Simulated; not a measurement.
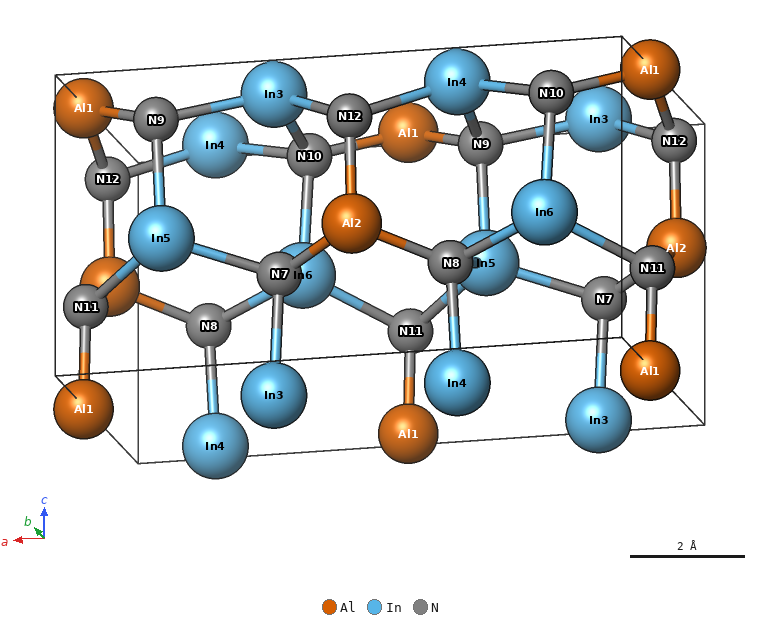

Fig. 1: The input geometry (ball-and-stick view of the cell 2 times as large as that of the calculation, set on its symmetry axes, seen at an oblique angle; atoms are numbered from 1 in the order of the input). An atom can appear more than once, as a periodic image.

# AlIn₂N₃: single-point calculation

AlIn₂N₃ (Cmc2₁, 12 atoms in the cell), computed with DFT PBE, scalar-relativistic, plane waves, PAW, no spin polarisation.

The structure derives from a Materials Project entry. It belongs to a series of runs on one base structure; here: band edges sought over the zone. Figures and captions count atoms from 1; the log counts them from 0 in places.

### Input
```yaml
crystal:
  lattice:
    - [5.1453312721, -2.961384271, 0.0]
    - [5.1453312721, 2.961384271, 0.0]
    - [0.0, 0.0, 5.5002130738]
  atoms:
    - { symbol: Al, position: [0.3411420363, 0.6588579637, 0.9892213408] }
    - { symbol: Al, position: [0.6588579637, 0.3411420363, 0.4892213408] }
    - { symbol: In, position: [0.9883762921, 0.3354135963, 0.9872496681] }
    - { symbol: In, position: [0.6645864037, 0.0116237079, 0.9872496681] }
    - { symbol: In, position: [0.0116237079, 0.6645864037, 0.4872496681] }
    - { symbol: In, position: [0.3354135963, 0.9883762921, 0.4872496681] }
    - { symbol: "N", position: [0.9692138032, 0.3329317556, 0.3853874211] }
    - { symbol: "N", position: [0.6670682444, 0.0307861968, 0.3853874211] }
    - { symbol: "N", position: [0.0307861968, 0.6670682444, 0.8853874211] }
    - { symbol: "N", position: [0.3329317556, 0.9692138032, 0.8853874211] }
    - { symbol: "N", position: [0.3682931194, 0.6317068806, 0.3375044807] }
    - { symbol: "N", position: [0.6317068806, 0.3682931194, 0.8375044807] }
basis:
  ecutwfc: 420
  xc_grid: 2
kpoints:
  mp_grid: { grid: [6, 6, 6] }
  band_path: { path: [VBM, CBM], npoints: 2 }
hamiltonian:
  xc: pbe
scf:
  occupations: { method: gaussian, width: 0.01 }
output:
  forces: true
  stress: true
  eigenvalues: true
```

Hardware: 4 threads of Intel Xeon (Sapphire Rapids), 32 GiB of memory available, shared host.

Run as:
```bash
dft run input.yaml --threads 4 --pin off --max-ram 10240MiB --backend cpu --events-out ev --progress --plain --runs-dir out
```

### What the program printed
```
Engine: dft, x86_64-unknown-linux-gnu
Pseudopotentials: kind: paw
Pseudopotential: Al, paw, valence charge 3, recommended cutoff 420 eV (normal), Al.paw
Pseudopotential: In, paw, valence charge 13, recommended cutoff 420 eV (normal), In.paw
Pseudopotential: N, paw, valence charge 5, recommended cutoff 420 eV (normal), N.paw
Functional definition: PBE
  parameter kappa = 0.804
  parameter beta = 0.06672455060314922
  exchange = pbe_x(kappa = kappa, mu = beta*pi^2/3)
  correlation = pbe_c(beta = beta)
Crystal: 12 atoms, lattice volume = 167.617 Å³
Basis set: ecut = 420 eV, 3247 PW (Γ), exchange–correlation on 80×80×80 points (8 copies of the dense FFT grid, shifted against one another)
Bands: 56, of which v1, the nominal top of the filled ones, is band 44 counted from 1 (43 counted from 0)
Symmetry: 4 space group operations
Space group: Cmc21 (ITA 36), of the structure as read, at distance tolerance 5.5e-5 Å
k-points: 52 of 216 (time reversal used)
Non-local potential: Al, projectors of the file, l = 0: 2, l = 1: 2, l = 2: 1
Non-local potential: In, projectors of the file, l = 0: 2, l = 1: 2, l = 2: 2, l = 3: 2
Non-local potential: N, projectors of the file, l = 0: 2, l = 1: 2, l = 2: 1
PAW form: soft (Blöchl's): semilocal exchange-correlation on the pseudo side does not see the compensation charge
PAW one-centre angular grid: Al, 110 points (default); XC on 64 Gauss nodes
PAW one-centre angular grid: In, 590 points (default); XC on 64 Gauss nodes
PAW one-centre angular grid: N, 110 points (default); XC on 64 Gauss nodes
Initial density: superposition of atomic densities (neutral atoms: chi_scale 0, normalization atom), corrected by the library's trained network
Initial wavefunctions: pseudopotential atomic-orbital guess
Functional: x = pbe(κ = 0.804, μ = 0.2195149727645171), c = pbe(β = 0.06672455060314922)
SCF iter   1: F=—  HF=-25774.804494 eV  |F-HF|=—  |Δ(HF+E_count)|=         —  Δρ=2.08e-3  dr2=9.17e-3  ethr=1.77e-3  ⟨swp⟩=6.7  Hψ=11632  notcnv=0  defer=46
preconditioner: auto → Resta (q_TF=auto, 2.450 Å⁻¹)  ε∞=4.4  [insulator: Δε(μ)=0.863 eV  Ē_g=14.553 eV  σ=0.010 eV  W_gap=1.00  n_scr=46 (ndim 8)  ℏωp=26.9 eV  f_vac=0.000  D(μ)=0.00/eV (n_scr^D=0)  ε∞_Penn≈4.4]
SCF iter   2: F=—  HF=-25774.804679 eV  |F-HF|=—  |Δ(HF+E_count)|=   1.85e-4  Δρ=9.46e-4  dr2=1.84e-3  ethr=1.04e-5  ⟨swp⟩=2.9  Hψ=6534  notcnv=0  defer=268
SCF iter   3: F=—  HF=-25774.804661 eV  |F-HF|=—  |Δ(HF+E_count)|=   1.80e-5  Δρ=1.78e-4  dr2=5.97e-5  ethr=2.09e-6  ⟨swp⟩=2.0  Hψ=3933  notcnv=0  defer=268
SCF iter   4: F=—  HF=-25774.804656 eV  |F-HF|=—  |Δ(HF+E_count)|=   5.16e-6  Δρ=4.42e-5  dr2=2.95e-6  ethr=6.78e-8  ⟨swp⟩=2.6  Hψ=4464  notcnv=0  defer=268
SCF iter   5: F=—  HF=-25774.804656 eV  |F-HF|=—  |Δ(HF+E_count)|=   5.49e-9  Δρ=1.36e-5  dr2=2.22e-7  ethr=3.35e-9  ⟨swp⟩=2.0  Hψ=4917  notcnv=0  defer=268
SCF iter   6: F=-25774.804656 eV  HF=-25774.804656 eV  |F-HF|=8.82e-9  |Δ(HF+E_count)|=   1.90e-7  Δρ=3.24e-6  dr2=1.92e-8  ethr=1.14e-10  ⟨swp⟩=10.7  Hψ=12062  notcnv=0
SCF 1 converged in 6 iterations: F = -25774.804656 eV  dr2 = 1.92e-8
  greatest PAW one-centre occupation: 0.984 electrons in one spin orbital (limit 2), on the In atom at site 3 (counted from 0), in its partial waves of l = 2
```

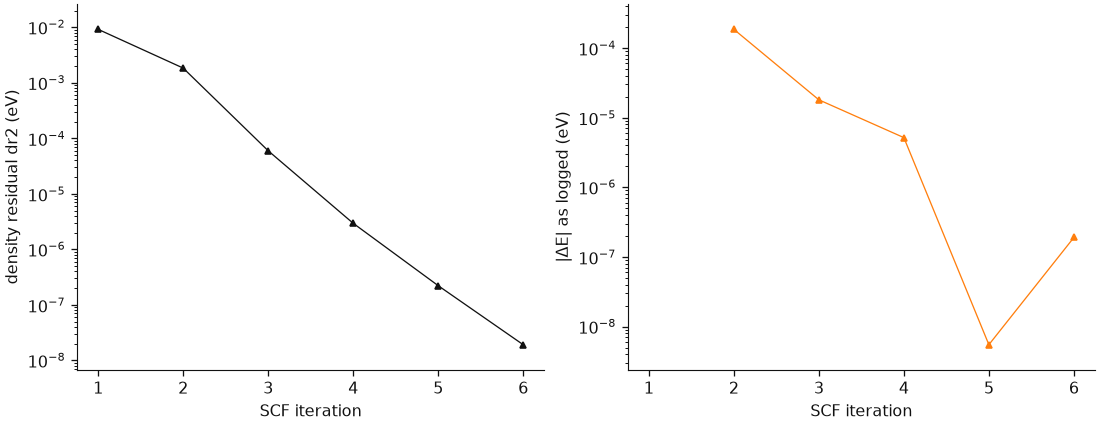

Fig. 2: Convergence of the self-consistent field: density residual dr2 and size of the energy change against the SCF iteration. The residual falls at every step.

```
NSCF: frozen V_eff on 52 k-points
NSCF: frozen V_eff on 52 k-points
NSCF: frozen V_eff on 52 k-points
NSCF: frozen V_eff on 7 k-points
NSCF: frozen V_eff on 9 k-points
NSCF: frozen V_eff on 5 k-points
NSCF: frozen V_eff on 5 k-points
NSCF: frozen V_eff on 5 k-points
NSCF: frozen V_eff on 7 k-points
NSCF: frozen V_eff on 5 k-points
NSCF: frozen V_eff on 3 k-points
SCF converged after 6 iterations
Free energy (F): -25774.804656 eV
Harris-Foulkes:  -25774.804656 eV  (|F-HF|=8.82e-9)
Internal energy: -25774.804656 eV  (E = F + TS)
E sigma→0 (E₀):  -25774.804656 eV
Fermi energy:    9.032529 eV
--- Per-component energies (eV) ---
  E_band       = -1.981920
  E_kinetic    = 1806.255683
  E_local      = -5813.805879  (includes V_loc(G=0)·N_el)
  E_nonlocal   = 1769.874412
  E_hartree    = 2250.305117
  E_xc         = -1299.180047
  E_vxc        = -911.666922  (∫ρ·V_xc dr)
  E_paw        = -18329.861952  (= ΣΔE_a)
  E_vpaw       = -1353.254750  (= ΣTr[D̂ρ^β])
  E_aug_tail   = 0.000655  (compensation charges beyond the density's cutoff)
  E_ewald      = -6158.392645
  E_smearing   = -0.000000  (= −TS)
  E_closure    = 0.000000  (closes the sum)
  Σ components = -25774.804656   (vs F -25774.804656, Δ=0.00e0)
--- Forces (eV/Å), atoms counted from 1 ---
  atom   1  Al    -0.00000000    -0.00073673    -0.00096970
  atom   2  Al    -0.00000000     0.00073673    -0.00096970
  atom   3  In    -0.00042558     0.00002769     0.00151188
  atom   4  In     0.00042558     0.00002769     0.00151188
  atom   5  In     0.00042558    -0.00002769     0.00151188
  atom   6  In    -0.00042558    -0.00002769     0.00151188
  atom   7  N      0.00004256    -0.00003417    -0.00178250
  atom   8  N     -0.00004256    -0.00003417    -0.00178250
  atom   9  N     -0.00004256     0.00003417    -0.00178250
  atom  10  N      0.00004256     0.00003417    -0.00178250
  atom  11  N      0.00000000     0.00060645     0.00148266
  atom  12  N      0.00000000    -0.00060645     0.00148266
  max |Σ_I F_I| component: 5.66e-5 eV/Å
--- Stress (GPa, compression-positive) ---
        0.008609       0.000000       0.000000
        0.000000       0.006415       0.000000
        0.000000       0.000000      -0.006650
  P = ⅓ Tr σ = 0.0028 GPa (0.028 kbar)
--- Band table (eV; the first three rows and the last of 52) ---
  k-point 0: bands = ["-5.8881", "-5.8448", "-5.6617", "-5.6540", "-5.4911", "-5.3246", "-4.5112", "-4.4564", "-4.4113", "-4.3927", "-4.3834", "-4.3184", "-4.3156", "-4.2767", "-4.2736", "-4.2467", "-4.2439", "-4.2107", "-4.1744", "-4.1698", "-4.1007", "-3.0353", "-2.6703", "-2.4507", "-2.3808", "-2.3802", "3.0722", "4.0056", "4.1645", "4.3744", "4.5471", "4.7913", "4.8867", "6.1454", "6.1612", "6.4263", "6.5456", "6.6126", "6.6199", "7.9864", "8.0016", "8.5410", "8.5774", "8.5902", "9.4748", "12.0317", "13.5723", "13.9242", "14.5083", "14.6847", "15.6324", "15.7173", "15.8661", "16.6137", "17.0444", "17.7090"]
  k-point 1: bands = ["-5.8565", "-5.8264", "-5.6428", "-5.6365", "-5.4695", "-5.3312", "-4.4982", "-4.4495", "-4.4061", "-4.3930", "-4.3786", "-4.3143", "-4.3142", "-4.3018", "-4.2665", "-4.2488", "-4.2428", "-4.2247", "-4.1746", "-4.1537", "-4.1192", "-3.1505", "-2.6702", "-2.5384", "-2.3960", "-2.3956", "3.3655", "3.8777", "4.0085", "4.4516", "4.5429", "4.5957", "4.6595", "6.3278", "6.3471", "6.4326", "6.5133", "6.9072", "7.0367", "7.7981", "8.0600", "8.0622", "8.5299", "8.5391", "10.1402", "12.0670", "13.7707", "14.1131", "14.5105", "14.7225", "15.4623", "15.5762", "15.5829", "16.1687", "16.8856", "17.1019"]
  k-point 2: bands = ["-5.7962", "-5.7872", "-5.6033", "-5.6000", "-5.4184", "-5.3482", "-4.4664", "-4.4379", "-4.4144", "-4.4139", "-4.3297", "-4.3058", "-4.3048", "-4.2949", "-4.2896", "-4.2477", "-4.2187", "-4.2181", "-4.1725", "-4.1627", "-4.1427", "-3.5162", "-2.6684", "-2.6309", "-2.4267", "-2.4267", "3.5627", "3.6203", "4.2070", "4.2237", "4.3658", "4.8576", "4.8795", "5.8926", "5.8961", "6.4604", "7.0890", "7.1945", "7.5440", "7.7334", "8.1636", "8.2323", "8.4011", "8.4106", "11.0198", "12.0777", "14.1693", "14.4773", "14.5135", "14.8492", "14.8641", "15.0561", "15.3712", "15.6281", "16.1876", "16.2044"]
  k-point 51: bands = ["-5.8127", "-5.8127", "-5.4636", "-5.4636", "-5.3797", "-5.3797", "-4.4455", "-4.4455", "-4.3766", "-4.3766", "-4.3529", "-4.3529", "-4.2973", "-4.2973", "-4.2257", "-4.2257", "-4.1973", "-4.1973", "-4.1416", "-4.1416", "-3.4240", "-3.4240", "-3.2923", "-3.2923", "-2.7597", "-2.7597", "3.3616", "3.3616", "4.3569", "4.3569", "4.8025", "4.8025", "6.7410", "6.7410", "6.8377", "6.8377", "7.0594", "7.0594", "7.3940", "7.3940", "7.5948", "7.5948", "7.8813", "7.8813", "12.5930", "12.5930", "13.0490", "13.0490", "13.5738", "13.5738", "14.9337", "14.9337", "15.4701", "15.4701", "16.9526", "16.9526"]
```

### Results in brief

- outcome: converged
- space group (tolerance 0.01 Å): Cmc2₁ (36)
- electrons treated: 88
- free energy: −25774.8047 eV
- Fermi energy: 9.033 eV
- gap on the k-point mesh: 0.88 eV
- gap on the band path: 0.88 eV
- pressure: 0.00 GPa
- largest force (length of the vector): 0.002 eV/Å
- wall time: 22 s (CPU time 87 s)
- peak memory: 0.77 GiB
